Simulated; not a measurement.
# As on the F site in CaF₂: how the atoms around it move

As on the F site in CaF₂, a crystal with space group Fm3̄m: charge state −1, in a supercell of 81 atoms whose total spin moment was set to 1 μB. The atoms were relaxed with PBEsol.

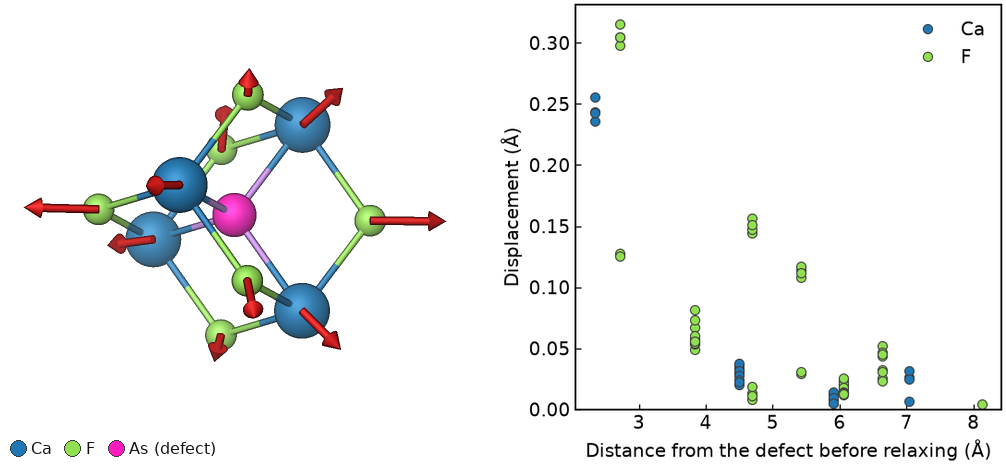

Left: the surroundings of the defect before relaxing, with arrows 5 times as long as the displacements. Right: how far each other atom moves.

The nearest neighbours of the As atom are four Ca. Their distance from it grows from 2.35 to 2.58 Å on average. The largest displacement of another atom is 0.32 Å; beyond 5.7 Å, half the shortest distance between a defect and its periodic image, no atom moves by more than 0.06 Å.

Cost of the run (relaxation of atoms, PBEsol, spin-polarised, Ca27AsF53, 81 atoms, charge -1, k-mesh 1×1×1, cutoff 420 eV): 5.3 min of wall time on 4 threads of Arm Neoverse V1, shared host.
